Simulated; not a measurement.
# V_C (site 1) in SiC (P6_3mc), charge −2, part 2 of 2

One charge state (−2) of a vacancy in SiC (P6_3mc), run in a cell of 108 host atoms with 1 C taken out.

Plane-wave PAW DFT, r2SCAN; relaxation and single points of a defect supercell at fixed charge in a uniform background.

So far. Step 2 (Relaxation, r2SCAN): Among the atoms that came to bonding distance: Si53–Si51 2.48 Å (from 2.99); Si100–Si51 2.46 Å (from 2.99).

**3. Single point on the relaxed structure**

Level of this step: plane-wave PAW DFT, r2SCAN; single point of a charged defect supercell on the structure relaxed with r2SCAN; PAW set soft_1.

The relaxed structure is kept and the sampling changed to a 2×2×2 shifted mesh. This run also reports how far each state near the gap is spread.

The sampling is now a 2×2×2 shifted mesh.

Input file qm2.point/input.yaml:

```yaml
crystal:
  checkpoint: "../qm2.relax.run"
  host: checkpoint
total_charge: -2
basis:
  ecutwfc: 500
  xc_grid: 2
hamiltonian:
  xc: r2scan
  pseudopotentials: { kind: paw, paw: { folder: soft_1 } }
kpoints:
  mp_grid: { grid: [2, 2, 2], shift: [0.5, 0.5, 0.5] }
scf:
  occupations: { method: fermi_dirac, width: 0.01 }
  max_iter: 100
output:
  forces: true
  eigenvalues: true
  charged_corrections:
    epsilon: [7.09, 7.09, 7.35]
    static_epsilon: [10.43, 10.43, 10.95]
    defect_position: [0.555556, 0.444444, 0.541528]
  eigenstates: { localisation: true }
  populations: true
  band_densities: [{ bands: [v1, v1] }, { bands: [c1, c1] }]
  write_density: true
  write_potential: true
  volumetric_format: npy
checkpoint:
  read: "../qm2.relax.run"
  write: "../qm2.point.run"
  compress: false
  write_wavefunctions: false
  write_every: 100000
```

The run is started by

```
$ dft run input.yaml --threads 8 --pin off --max-ram 15073MiB --backend cpu --events-out ev --progress --plain --runs-dir out
```

Numbers of over 12 decimals in the logs are rounded to 6 here.

Log:

```text
[...]
crystal.checkpoint: the structure is that of <dir>, a `relax` run, at its step 12: its result, under r2scan at a charge of -2 e; 107 atoms read, 0 with a starting moment; crystal.structure_sha256 for this input is
[...]
Crystal: 107 atoms, lattice volume = 1018.630 Å³
Basis set: ecut = 500 eV, 25889 PW (Γ), exchange–correlation on 144×144×216 points (8 copies of the dense FFT grid, shifted against one another)
Bands: 322, of which v1, the nominal top of the filled ones, is band 215 counted from 1 (214 counted from 0)
Symmetry: 1 space group operations
[...]
k-points: 4 of 8 (time reversal used)
[...]
SCF iter   6: F=-47843.166396 eV  HF=-47843.166396 eV  |F-HF|=1.93e-8  |Δ(HF+E_count)|=   6.34e-7  Δρ=2.85e-6  dr2=8.21e-8  dr2_τ=4.43e-9  ethr=2.33e-11  ⟨swp⟩=14.0  Hψ=11155  notcnv=0
SCF 1 converged in 6 iterations: F = -47843.166396 eV  dr2 = 8.21e-8
[...]
SCF converged after 6 iterations
Free energy (F): -47843.166396 eV
[...]
Internal energy: -47843.166396 eV  (E = F + TS)
E sigma→0 (E₀):  -47843.166396 eV
Entropy (-TS):   -0.000000 eV (-0.000 meV/atom)
Fermi energy:    12.888971 eV
[...]
--- Forces (eV/Å), atoms counted from 1 ---
  atom   1  Si     0.05693966    -0.02760723     0.04955324
  atom   2  Si    -0.03953360     0.05509271     0.03728211
  [... 42 atoms left out ...]
  atom  45  C     -0.06624936    -0.03052636    -0.03601374
  [... 1 atom left out ...]
  atom  47  C     -0.02822619     0.00574830    -0.00263905
  [... 3 atoms left out ...]
  atom  51  Si    -0.07714252     0.04008960     0.01148474
  [... 1 atom left out ...]
  atom  53  Si    -0.09395862    -0.16579601     0.05096579
  [... 2 atoms left out ...]
  atom  56  C      0.05997472    -0.05820175    -0.06775450
  [... 31 atoms left out ...]
  atom  88  Si     0.07203173    -0.07650550    -0.02048500
  [... 3 atoms left out ...]
  atom  92  C      0.04241356     0.06553239    -0.01478109
  [... 1 atom left out ...]
  atom  94  C     -0.01045293     0.02926237    -0.01881478
  [... 5 atoms left out ...]
  atom 100  Si     0.08819079     0.18071446     0.07792316
  [... 2 atoms left out ...]
  atom 103  C      0.10173684    -0.06529731    -0.05340716
  [... 4 atoms left out ...]
  max |Σ_I F_I| component: 2.30e-2 eV/Å
[...]
F Makov-Payne    = n/a  (the rows are of the electrons' constant alone; dft place-levels tells what screens the charge)
[...]
--- Band table (eV) ---
[...]
[... further k-points left out ...]
--- Löwdin populations: 107 sites ---
  site symbol       q [e]
     0     Si      2.8866
     1     Si      2.8913
  [... 42 atoms left out ...]
    44      C      5.0117
  [... 1 atom left out ...]
    46      C      5.0092
  [... 3 atoms left out ...]
    50     Si      3.3204
  [... 1 atom left out ...]
    52     Si      3.3658
  [... 2 atoms left out ...]
    55      C      5.0089
  [... 31 atoms left out ...]
    87     Si      3.4065
  [... 3 atoms left out ...]
    91      C      5.0152
  [... 1 atom left out ...]
    93      C      5.0130
  [... 5 atoms left out ...]
    99     Si      3.3505
  [... 2 atoms left out ...]
   102      C      5.0101
  [... 4 atoms left out ...]
  spilling = 0.011027 (of n_electrons = 430.000000)
--- Band densities, each state counted as filled ---
  window                                       electrons  max residual (eV)  cut levels
  bands: [v1, v1]                               2.000000             3.3e-9           0
  bands: [c1, c1]                               2.000000             6.9e-5           0
```

It took 82 s on 8 threads of Arm Neoverse V2, shared host; peak memory 7.4 GiB; 11 min of CPU time.

Under r2SCAN at a 2×2×2 shifted mesh the largest force component on this structure is 0.18 eV/Å, so it isn't at rest in these settings.

States next to the filling edge at the first k-point, on the run's own zero (eigenstates.tsv). The participation number counts the atoms that a state is spread over, of 107; bands count from 0.

```csv
spin,band,energy (eV),occupation,participation,largest share on,share
both,209,9.986,2.00,56.9,C57,0.06
both,210,10.019,2.00,70.8,C70,0.03
both,211,10.129,2.00,49.2,C11,0.05
both,212,10.209,2.00,73.8,C106,0.03
both,213,12.122,2.00,12.5,Si53,0.17
both,214,12.341,2.00,12.7,Si88,0.20
both,215,13.232,0.00,67.3,Si53,0.04
both,216,13.356,0.00,73.2,Si28,0.02
both,217,13.523,0.00,69.2,Si51,0.05
both,218,13.746,0.00,68.2,Si51,0.04
both,219,13.934,0.00,99.5,Si1,0.02
```

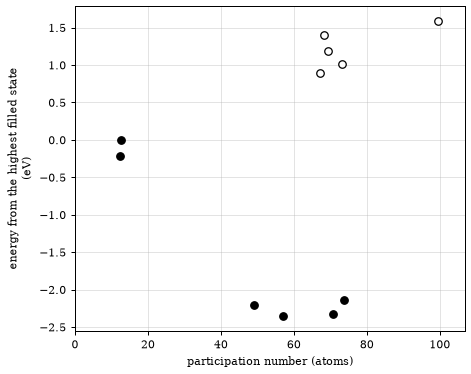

States next to the filling edge at the first k-point: energy against spread. Filled marks are occupied, open marks empty.

Under r2SCAN at the first k-point of a 2×2×2 shifted mesh, the highest filled state is spread over 13 of 107 atoms, and the lowest empty one, 0.89 eV above it, is spread over 67 of 107 atoms.

Löwdin populations of the atoms near the centre, and their excess over far atoms of the same element, which can also hold differences between inequivalent host sites (the log counts sites from 0):

```csv
atom,distance from the centre (Å),electrons,excess
Si51,1.54,3.320,0.422
Si100,1.63,3.350,0.452
Si53,1.64,3.366,0.467
Si88,1.70,3.407,0.508
C45,2.90,5.012,-0.027
C92,2.91,5.015,-0.024
C103,2.91,5.010,-0.029
C56,2.92,5.009,-0.030
```

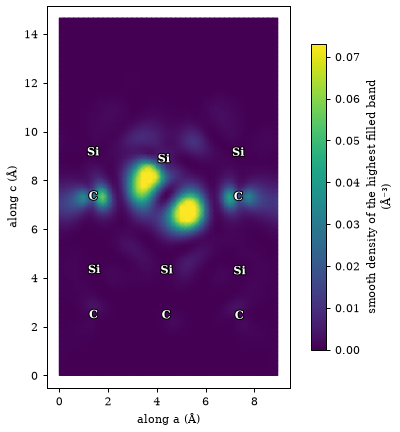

Smooth density of the highest filled band in the ac plane at fractional y = 0.444, through the centre, with atoms of Si and C within 0.45 Å of it.

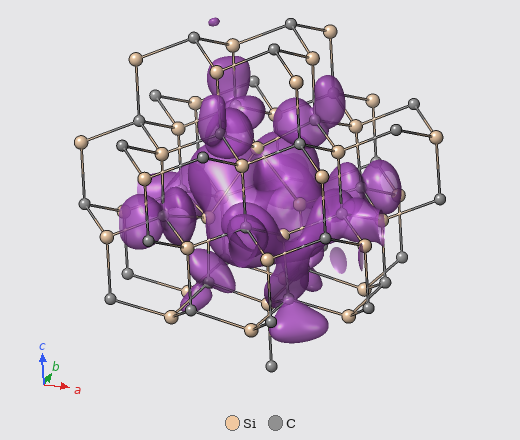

Surface of smooth density of the highest filled band = 0.0077 Å⁻³, which holds about 70 % of the integral of its size. Atoms within 5.5 Å of the centre are drawn.

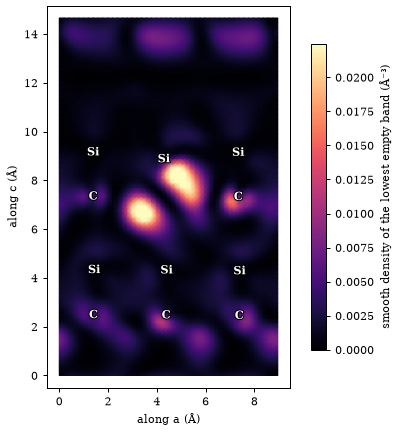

Smooth density of the lowest empty band in the ac plane at fractional y = 0.444, through the centre, with atoms of Si and C within 0.45 Å of it.

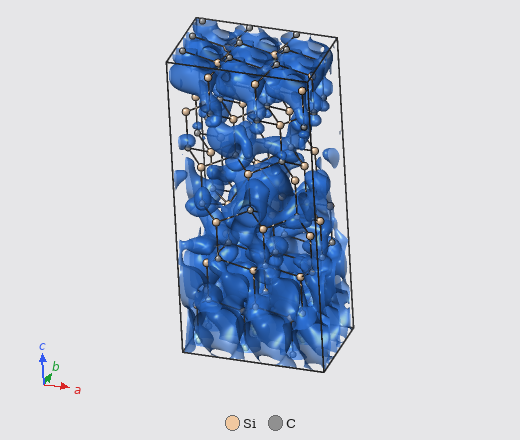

Surface of smooth density of the lowest empty band = 0.0021 Å⁻³, which holds about 70 % of the integral of its size. Bonds to atoms that aren't drawn are left out.

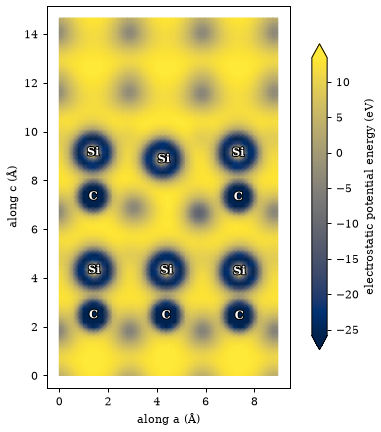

Electrostatic potential energy in the ac plane at fractional y = 0.444, through the centre, with atoms of Si and C within 0.45 Å of it. With pseudopotentials it is smooth inside the atoms' cores, unlike the true potential.

From the caveats of place-levels on the r2SCAN run of this state at a 2×2×2 shifted mesh, each cut to its opening words:

- charge −2: it parts from the run at its places by a charge that spreads by about 1.5 Å along one vector (1.3 Å or more is wide), by its potential at epsilon [7.09, 7.09, [...]
- charge −2: its sublattices stand up to 0.0420 Å off the host's, which by the two runs' forces adds about -0.01 eV to its energy against the host's, and moves the band [...]

**4. Results**

```
charge                                                                 : −2
total moment                                                           : none, the run has no spin polarisation
energy over the lowest state of this charge, uncorrected               : 0.07 eV
energy gained in the first finished relaxation of this state as set up : 5.79 eV, from the randomly displaced start
largest displacement from the ideal sites                              : 0.35 Å
atoms nearest to the centre                                            : Si 1.54, Si 1.63, Si 1.64, Si 1.70, C 2.90, C 2.91, C 2.91, C 2.92, C 2.96 Å
highest filled state at the first k-point                              : spread over 13 of 107 atoms
lowest empty state at the first k-point                                : 0.89 eV above it, spread over 67 of 107 atoms
```

In words: At charge −2 the cell relaxes by 5.79 eV from its start (a figure that depends in part on that start) in its first finished relaxation; after the last one (r2SCAN) atoms stand up to 0.35 Å from the ideal sites; at the first k-point the highest filled state is spread over 13 of 107 atoms and the lowest empty one lies 0.89 eV above it. place-levels (r2SCAN) holds charge −2 at 2 μB (lowest) and 0 μB (0.08 eV over the lowest), and puts (−1/−2) at 2.55 eV (with band filling) above the valence top, with a gap of 2.36 eV. Another run of this charge, with another spin or start, lies 0.07 eV lower under r2SCAN at a 2×2×2 shifted mesh, a margin that sampling or further relaxation can turn. The energy fell by 5.785 eV from the randomly displaced start; against the sites as typed, Si51 ends farthest off, by 0.35 Å, once the mean shift is taken out. What this leaves open: the images are only 9.0 Å apart; r2SCAN makes the gap too small and tends to spread out bound carriers; force components of up to 0.18 eV/Å remain in a run at the final settings.

[Logs are printed without paths, hosts, clocks, repeated set-up lines and the standing remarks that a program may print on its own settings, such as how far it seeks lower states.]

[Hosts, paths, dates, database ids (printed as entryN), source tags and the programs' standing remarks are cut or masked in the printed files.]

[A defect's name tells the site on which it was built; relaxed atoms can leave that site.]

[For some hosts the program warned that the k-mesh of the response run may be too coarse for force constants and the static dielectric constant; such warnings are not shown here.]
